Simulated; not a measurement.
La5EuAu3Si9: single-point calculation (part 1 of 2)

La5EuAu3Si9 (18 atoms in the cell), computed with DFT PBEsol, scalar-relativistic, plane waves, PAW, spin-polarised.

The structure derives from a Materials Project entry. It belongs to a series of runs on one base structure; here: search for the state of the open shells. Figures and captions count atoms from 1; the log counts them from 0 in places.

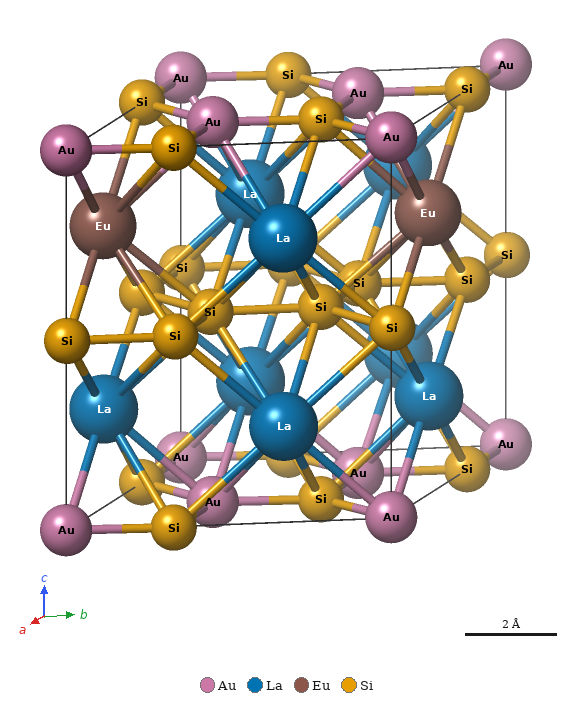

*The input geometry (ball-and-stick view of the cell of the calculation, seen slightly off an axis). An atom can appear more than once, as a periodic image.*

Near neighbours in the periodic cell (some may lie outside the picture): Au has 1 Eu at 3.30 to 3.32 Å, 5 La at 3.21 to 3.30 Å and 3 Si at 2.39 to 2.46 Å; La has 3 Au at 3.21 to 3.30 Å and 9 Si at 3.16 to 3.30 Å; Eu has 3 Au at 3.30 to 3.32 Å and 9 Si at 3.14 to 3.31 Å; Si has 1 Eu at 3.14 to 3.19 Å, 5 La at 3.16 to 3.26 Å and 3 Si at 2.39 to 2.45 Å; Si has 3 Au at 2.39 to 2.46 Å, 1 Eu at 3.26 to 3.31 Å and 5 La at 3.20 to 3.30 Å.

### Results in brief

| quantity | value |
| --- | --- |
| outcome | converged |
| electrons treated | 165 |
| free energy | −84095.2775 eV |
| Fermi energy | 12.274 eV |
| gap on the k-point mesh | 0.16 eV |
| net moment of the cell | 7.01 μB |
| integrated absolute moment | 9.52 μB |
| largest force (length of the vector) | 1.325 eV/Å |
| hardware | 8 threads of Arm Neoverse V2, 24 GiB of memory available, shared host |
| wall time | 5.2 s (CPU time 33 s) |
| peak memory | 0.73 GiB |

### Remarks

The k-point mesh is coarse (a preliminary or cheap run), so energies and forces are approximate. The electronic state found may not be the lowest one. The program warns: the state was not tested for a lower one. So coarse a mesh can miss the band edges, so the true gap of this method can be much smaller, or zero. Spin–orbit coupling is left out, which matters for Au.

### The input
```yaml
crystal:
  lattice:
    - [6.2777098204, -3.6244374604, 0.0]
    - [5.0e-09, 7.2488749123, 0.0]
    - [0.0, 0.0, 8.5905046886]
  atoms:
    - { symbol: Au, position: [-0.0006144391, 6.3645e-06, 0.0020991838] }
    - { symbol: Au, position: [0.6704567686, 0.33503655, 0.002017637] }
    - { symbol: Au, position: [0.3301141765, 0.661881482, 0.0018917779] }
    - { symbol: La, position: [0.3294051389, 0.3314422779, 0.2547342483] }
    - { symbol: La, position: [-0.0029473905, 0.6683080246, 0.2520686619] }
    - { symbol: La, position: [0.6697835871, 0.9995293441, 0.25783527] }
    - { symbol: La, position: [0.3254714745, 0.3281071637, 0.7473956583] }
    - { symbol: La, position: [-0.0030429396, 0.6661672399, 0.7478913827] }
    - { symbol: Eu, position: [0.6652376565, 0.995716123, 0.7395200892], spin: 6.0 }
    - { symbol: Si, position: [-0.0014416616, 0.0029263998, 0.5003456537] }
    - { symbol: Si, position: [0.6622478338, 0.3249839422, 0.5013336258] }
    - { symbol: Si, position: [0.3319090359, 0.6644174691, 0.501234054] }
    - { symbol: Si, position: [1.0014709242, 0.3315321257, -0.0019303993] }
    - { symbol: Si, position: [0.6702619315, 0.6680090573, -0.0025081011] }
    - { symbol: Si, position: [0.3303433665, 0.997621382, 0.000225536] }
    - { symbol: Si, position: [1.000509737, 0.3359829876, 0.5010066359] }
    - { symbol: Si, position: [0.6673010143, 0.6657311344, 0.5035497376] }
    - { symbol: Si, position: [0.3305289305, 0.9975830288, 0.4992421815] }
basis:
  ecutwfc: 420
kpoints:
  mp_grid: { grid: [1, 1, 1], shift: [0.0, 0.0, 0.0] }
hamiltonian:
  xc: pbesol
scf:
  occupations: { method: gaussian, width: 0.05 }
output:
  forces: true
  stress: true
  eigenvalues: true
  populations: true
  hubbard: { sites: [{ species: Eu, l: f }] }
magnetization:
  spin_polarized: true
```

Launch command:
```bash
dft run input.yaml --threads 8 --pin off --max-ram 14336MiB --backend cpu --events-out ev --progress --plain --runs-dir out
```

### Log
```
Warning: where an SCF of this run starts from atoms to list the orders of its open shells, Eu (site 8, from 0) starts with 6.32 μB on its 4f shell, in the place of the 6.00 μB that the deck gives it: an open f shell starts with all that it can hold by Hund's first rule. To start from spheres of the given moment, type scf.initial_density.shell_occupations: []
La: projections on atomic orbitals take those of the free atom [Kr 4d10] 4f0 5s2 5p6 5d1 6s2, of charge +0.00 (hamiltonian.pseudopotentials.projection_atoms); the dataset's partial waves leave at most 1.9e-5 of an orbital's norm unspanned inside its sphere
Eu: projections on atomic orbitals take those of the free atom [Kr 4d10] 4f7 5s2 5p6 5d0 6s2, of charge +0.00 (hamiltonian.pseudopotentials.projection_atoms); the dataset's partial waves leave at most 1.0e-3 of an orbital's norm unspanned inside its sphere
Engine: dft, aarch64-unknown-linux-gnu
Pseudopotentials: kind: paw
Pseudopotential: Au, paw, valence charge 19, recommended cutoff 420 eV (normal), Au.paw
Pseudopotential: La, paw, valence charge 11, recommended cutoff 420 eV (normal), La.paw
Pseudopotential: Eu, paw, valence charge 17, recommended cutoff 420 eV (normal), Eu.paw
Pseudopotential: Si, paw, valence charge 4, recommended cutoff 420 eV (normal), Si.paw
Functional definition: PBEsol
  exchange = pbesol_x
  correlation = pbesol_c
Crystal: 18 atoms, lattice volume = 390.922 Å³
Basis set: ecut = 420 eV, 7541 PW (Γ), exchange–correlation on 100×100×120 points (8 copies of the dense FFT grid, shifted against one another)
Bands: 104, of which v1, the nominal top of the filled ones, is band 83 counted from 1 (82 counted from 0)
Symmetry: 1 space group operations
Space group: P1 (ITA 1), of the structure as read, at distance tolerance 7.3e-5 Å
Magnetic group: BNS 1.1 (UNI 1), of the structure as read, at distance tolerance 7.3e-5 Å
k-points: 1
Non-local potential: Au, projectors of the file, l = 0: 3, l = 1: 2, l = 2: 2, l = 3: 1
Non-local potential: La, projectors of the file, l = 0: 3, l = 1: 2, l = 2: 2, l = 3: 3
Non-local potential: Eu, projectors of the file, l = 0: 3, l = 1: 2, l = 2: 2, l = 3: 3
Non-local potential: Si, projectors of the file, l = 0: 2, l = 1: 2, l = 2: 2
PAW form: soft (Blöchl's): semilocal exchange-correlation on the pseudo side does not see the compensation charge
PAW frozen core: Au, regenerated for the run's functional, and the local potential with it (the file was generated under x = pbe(κ = 0.804, μ = 0.2195149727645171), c = pbe(β = 0.06672455060314922))
PAW frozen core: La, regenerated for the run's functional, and the local potential with it (the file was generated under x = pbe(κ = 0.804, μ = 0.2195149727645171), c = pbe(β = 0.06672455060314922))
PAW frozen core: Eu, regenerated for the run's functional, and the local potential with it (the file was generated under x = pbe(κ = 0.804, μ = 0.2195149727645171), c = pbe(β = 0.06672455060314922))
PAW frozen core: Si, regenerated for the run's functional, and the local potential with it (the file was generated under x = pbe(κ = 0.804, μ = 0.2195149727645171), c = pbe(β = 0.06672455060314922))
PAW one-centre angular grid: Au, 590 points (default); XC on 64 Gauss nodes
PAW one-centre angular grid: La, 590 points (default); XC on 64 Gauss nodes
PAW one-centre angular grid: Eu, 590 points (default); XC on 64 Gauss nodes
PAW one-centre angular grid: Si, 110 points (default); XC on 64 Gauss nodes
Initial density: superposition of atomic densities (chi_scale 0.1, normalization cell, long waves kept (reshape's long-wave potential 0.41 eV rms))
Starting moments: Σ|m| = 6 μB on 1 of 18 sites
Initial wavefunctions: pseudopotential atomic-orbital guess
Functional: x = pbesol(κ = 0.804, μ = 0.12345679012345678), c = pbesol(β = 0.046)
SCF iter   1: F=—  HF=-84247.161014 eV  |F-HF|=—  |Δ(HF+E_count)|=         —  Δρ=2.19e-1 (↑2.19e-1 ↓2.18e-1)  dr2=2.86e3  dr2_m=1.80e-1  M=6.557 μB ∫|m|=6.843 μB  β_m=0.30  ethr=3.10e-3  ⟨swp⟩=8.0  Hψ=987  notcnv=0
Mixer restart at iter 1: flushing history
preconditioner: auto → Resta (q_TF=auto, 2.363 Å⁻¹)  ε∞=8.2  [insulator: Δε(μ)=0.060 eV  Ē_g=7.945 eV  σ=0.050 eV  W_gap=0.60  n_scr=84 (ndim 8)  ℏωp=21.3 eV  f_vac=0.000  D(μ)=44.54/eV (n_scr^D=612)  ε∞_Penn≈8.2]
spin=Collinear: Resta preconditioning applied to the charge; magnetization (m = ρ↑ − ρ↓) channel mixes plain (no charge-response kernel on spin).
SCF iter   2: F=—  HF=-84112.386083 eV  |F-HF|=—  |Δ(HF+E_count)|=    1.35e2  Δρ=4.99e-2 (↑4.99e-2 ↓4.88e-2)  dr2=5.85e1  dr2_m=1.57e-1  M=7.000 μB ∫|m|=7.099 μB  β_m=0.28  ethr=3.10e-3  ⟨swp⟩=17.5  Hψ=2415  notcnv=0  defer=11
SCF iter   3: F=—  HF=-84103.133846 eV  |F-HF|=—  |Δ(HF+E_count)|=    9.25e0  Δρ=3.35e-2 (↑3.35e-2 ↓3.27e-2)  dr2=2.50e1  dr2_m=9.74e-2  M=7.000 μB ∫|m|=7.128 μB  β_m=0.64  ethr=3.10e-3  ⟨swp⟩=5.0  Hψ=464  notcnv=0  defer=21
SCF iter   4: F=—  HF=-84103.291103 eV  |F-HF|=—  |Δ(HF+E_count)|=   1.57e-1  Δρ=1.61e-1 (↑1.61e-1 ↓1.54e-1)  dr2=7.18e2  dr2_m=5.32e-2  M=7.040 μB ∫|m|=7.270 μB  β_m=0.40  ethr=3.10e-3  ⟨swp⟩=13.5  Hψ=1349  notcnv=0  defer=24  recentre
SCF iter   5: F=—  HF=-84096.143014 eV  |F-HF|=—  |Δ(HF+E_count)|=    7.15e0  Δρ=1.22e-2 (↑1.22e-2 ↓1.14e-2)  dr2=4.18e0  dr2_m=9.78e-3  M=7.072 μB ∫|m|=7.525 μB  β_m=0.35  ethr=3.10e-3  ⟨swp⟩=13.5  Hψ=1323  notcnv=0  defer=19
SCF iter   6: F=—  HF=-84095.805508 eV  |F-HF|=—  |Δ(HF+E_count)|=   3.38e-1  Δρ=9.61e-3 (↑9.61e-3 ↓8.93e-3)  dr2=1.92e0  dr2_m=1.13e-2  M=7.139 μB ∫|m|=7.584 μB  β_m=0.66  ethr=2.53e-3  ⟨swp⟩=3.5  Hψ=281  notcnv=0  defer=25
SCF iter   7: F=—  HF=-84095.524481 eV  |F-HF|=—  |Δ(HF+E_count)|=   2.81e-1  Δρ=6.52e-3 (↑6.52e-3 ↓5.71e-3)  dr2=9.91e-1  dr2_m=8.48e-3  M=7.645 μB ∫|m|=8.296 μB  β_m=0.79  ethr=1.17e-3  ⟨swp⟩=4.5  Hψ=398  notcnv=0  defer=25
SCF iter   8: F=—  HF=-84095.509338 eV  |F-HF|=—  |Δ(HF+E_count)|=   1.51e-2  Δρ=5.69e-3 (↑5.69e-3 ↓5.24e-3)  dr2=7.49e-1  dr2_m=3.32e-3  M=7.626 μB ∫|m|=8.485 μB  β_m=0.89  ethr=6.00e-4  ⟨swp⟩=4.0  Hψ=421  notcnv=0  defer=29
SCF iter   9: F=—  HF=-84095.426867 eV  |F-HF|=—  |Δ(HF+E_count)|=   8.25e-2  Δρ=4.39e-3 (↑4.39e-3 ↓4.14e-3)  dr2=4.92e-1  dr2_m=1.40e-3  M=7.572 μB ∫|m|=8.848 μB  β_m=0.95  ethr=4.54e-4  ⟨swp⟩=4.0  Hψ=238  notcnv=0  defer=29
SCF iter  10: F=—  HF=-84095.383309 eV  |F-HF|=—  |Δ(HF+E_count)|=   4.36e-2  Δρ=3.75e-3 (↑3.75e-3 ↓3.53e-3)  dr2=3.45e-1  dr2_m=1.55e-3  M=7.350 μB ∫|m|=9.042 μB  β_m=0.97  ethr=2.98e-4  ⟨swp⟩=3.0  Hψ=348  notcnv=0  defer=29
SCF iter  11: F=—  HF=-84095.373438 eV  |F-HF|=—  |Δ(HF+E_count)|=   9.87e-3  Δρ=3.53e-3 (↑3.53e-3 ↓3.27e-3)  dr2=3.02e-1  dr2_m=1.36e-3  M=7.183 μB ∫|m|=9.164 μB  β_m=0.42  ethr=2.09e-4  ⟨swp⟩=3.0  Hψ=224  notcnv=0  defer=29
SCF iter  12: F=—  HF=-84095.304071 eV  |F-HF|=—  |Δ(HF+E_count)|=   6.94e-2  Δρ=1.95e-3 (↑1.95e-3 ↓1.76e-3)  dr2=7.75e-2  dr2_m=6.08e-4  M=7.016 μB ∫|m|=9.468 μB  β_m=0.74  ethr=1.83e-4  ⟨swp⟩=5.0  Hψ=375  notcnv=0  defer=29
SCF iter  13: F=—  HF=-84095.266058 eV  |F-HF|=—  |Δ(HF+E_count)|=         —  Δρ=1.20e-3 (↑1.20e-3 ↓1.15e-3)  dr2=5.70e-3  dr2_m=4.43e-3  M=7.000 μB ∫|m|=9.676 μB  β_m=0.74  ethr=4.70e-5  ⟨swp⟩=7.5  Hψ=444  notcnv=0  defer=25
Mixer restart at iter 13: flushing history
SCF iter  14: F=—  HF=-84095.274758 eV  |F-HF|=—  |Δ(HF+E_count)|=   8.70e-3  Δρ=6.37e-4 (↑6.37e-4 ↓4.63e-4)  dr2=1.71e-3  dr2_m=9.14e-4  M=7.002 μB ∫|m|=9.571 μB  β_m=0.82  ethr=3.45e-6  ⟨swp⟩=3.0  Hψ=383  notcnv=0  defer=24
SCF iter  15: F=—  HF=-84095.277127 eV  |F-HF|=—  |Δ(HF+E_count)|=   2.37e-3  Δρ=3.57e-4 (↑3.57e-4 ↓2.10e-4)  dr2=4.40e-4  dr2_m=2.01e-4  M=7.006 μB ∫|m|=9.529 μB  β_m=0.78  ethr=1.04e-6  ⟨swp⟩=3.0  Hψ=404  notcnv=0  defer=24
SCF iter  16: F=—  HF=-84095.277444 eV  |F-HF|=—  |Δ(HF+E_count)|=   3.17e-4  Δρ=2.15e-4 (↑2.15e-4 ↓9.03e-5)  dr2=2.25e-4  dr2_m=5.60e-5  M=7.009 μB ∫|m|=9.494 μB  β_m=0.70  ethr=2.66e-7  ⟨swp⟩=3.5  Hψ=391  notcnv=0  defer=24
SCF iter  17: F=—  HF=-84095.277535 eV  |F-HF|=—  |Δ(HF+E_count)|=   9.08e-5  Δρ=5.99e-5 (↑5.99e-5 ↓4.35e-5)  dr2=3.67e-5  dr2_m=5.74e-6  M=7.011 μB ∫|m|=9.481 μB  β_m=0.76  ethr=1.36e-7  ⟨swp⟩=2.5  Hψ=366  notcnv=0  defer=24
SCF iter  18: F=—  HF=-84095.277525 eV  |F-HF|=—  |Δ(HF+E_count)|=   1.06e-5  Δρ=2.17e-5 (↑2.17e-5 ↓1.24e-5)  dr2=2.73e-6  dr2_m=6.41e-7  M=7.012 μB ∫|m|=9.475 μB  β_m=0.81  ethr=2.23e-8  ⟨swp⟩=3.0  Hψ=363  notcnv=0  defer=24
SCF iter  19: F=—  HF=-84095.277526 eV  |F-HF|=—  |Δ(HF+E_count)|=   1.45e-6  Δρ=5.57e-6 (↑5.57e-6 ↓3.78e-6)  dr2=3.72e-7  dr2_m=4.90e-8  M=7.012 μB ∫|m|=9.473 μB  β_m=0.87  ethr=1.66e-9  ⟨swp⟩=3.0  Hψ=392  notcnv=0  defer=24
SCF iter  20: F=—  HF=-84095.277526 eV  |F-HF|=—  |Δ(HF+E_count)|=   1.07e-7  Δρ=2.04e-6 (↑2.04e-6 ↓1.84e-6)  dr2=7.31e-8  dr2_m=7.46e-9  M=7.012 μB ∫|m|=9.473 μB  β_m=0.86  ethr=2.26e-10  ⟨swp⟩=2.0  Hψ=339  notcnv=0  defer=24
SCF iter  21: F=-84095.277526 eV  HF=-84095.277526 eV  |F-HF|=2.12e-8  |Δ(HF+E_count)|=   1.39e-8  Δρ=2.38e-6 (↑2.38e-6 ↓5.81e-7)  dr2=2.69e-8  dr2_m=5.58e-9  M=7.012 μB ∫|m|=9.473 μB  ethr=4.43e-11  ⟨swp⟩=26.0  Hψ=1939  notcnv=0
SCF 1 converged in 21 iterations: F = -84095.277526 eV  dr2 = 2.69e-8
  greatest PAW one-centre occupation: 1.001 electrons in one spin orbital (limit 2), on the Au atom at site 2 (counted from 0), in its partial waves of l = 0
```

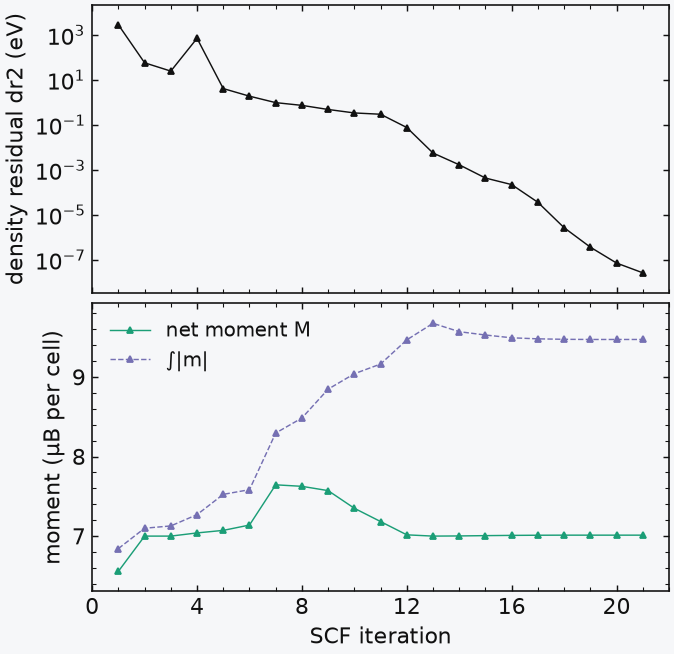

*Convergence of the self-consistent field: density residual dr2 and magnetic moment against the SCF iteration.*

The residual comes down, with one marked jump up, by a factor of about 30, at step 4. The net moment goes from 6.6 to 7.0 μB per cell.
